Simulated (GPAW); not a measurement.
SiC (Moissanite), treated twice.

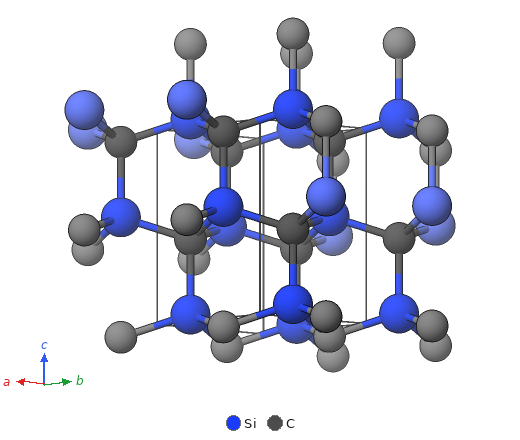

The structure (silicon blue, carbon dark grey). 2×2×1 cells are drawn. Some periodic images of atoms are drawn too.

It takes space group P6_3mc (No. 186, hexagonal). The conventional cell has a = 3.076 Å, b = 3.076 Å, c = 5.048 Å, α = 90.00°, β = 90.00°, γ = 120.00°. Nearest to Si lie 4 C at 1.87 to 1.94 Å. C has 4 Si at 1.87 to 1.94 Å nearest. Farther neighbours are not listed.

```xyz
4
Lattice="3.0760 0.0000 0.0000 -1.5380 2.6639 0.0000 0.0000 0.0000 5.0480" Properties=species:S:1:pos:R:3 pbc="T T T"
Si    0.0000    1.7759    0.0000
Si    1.5380    0.8880    2.5240
C     0.0000    1.7759    1.9435
C     1.5380    0.8880    4.4675
```

The cell and positions come from the Crystallography Open Database and are kept as given unless a step says otherwise.

The first (GPAW, G0W0 on PBE, PAW, 3×3×4 mesh, 93 bands, screening to 100 eV, Godby-Needs plasmon pole) moved the gap on the mesh from 2.31 eV to 2.87 eV.

Q: What gap does the second give (GPAW, G0W0 on PBE, PAW, 3×3×4 mesh, 93 bands, screening to 100 eV, multipole)?

2.90 eV, that is +0.03 eV from the first. These two treatments agree here; that need not hold for other pole counts or grids.

These stock PAW sets were not made for GW.

In the G0W0 run levels were corrected at 3 k points alone, so a gap called «on the mesh» is the least over those, and an edge elsewhere would be missed.

Wall times in the study that this comes from, which may hold more runs than are used here (GPAW, PBE, SiC, 4 atoms, k-mesh 3×3×4, cutoff 600 eV), all on 4 MPI ranks of Arm Neoverse V1, shared host:

| run | bands | screening cutoff | frequencies | wall time |
| --- | --- | --- | --- | --- |
| states at fixed density | 103 | – | – | 12 s |
| G0W0 | 93 | 100 eV | plasmon pole | 19 s |
| G0W0 | 93 | 100 eV | – | 24 s |

Each time is that of one step. Some steps read the files of earlier runs, which need not all be listed here.

[Paths, hosts, dates, memory and timing lines, banners, echoed tables and standing remarks are left out of the program output.]

[Logs are printed without paths, hosts, clocks, repeated set-up lines and the standing remarks that a program may print on its own settings, such as how far it seeks lower states.]

[Runs of the session that timed out or met a known fault of the program may be left out.]

[Hosts, paths, dates, database ids (printed as entryN), source tags and the programs' standing remarks are cut or masked in the printed files.]
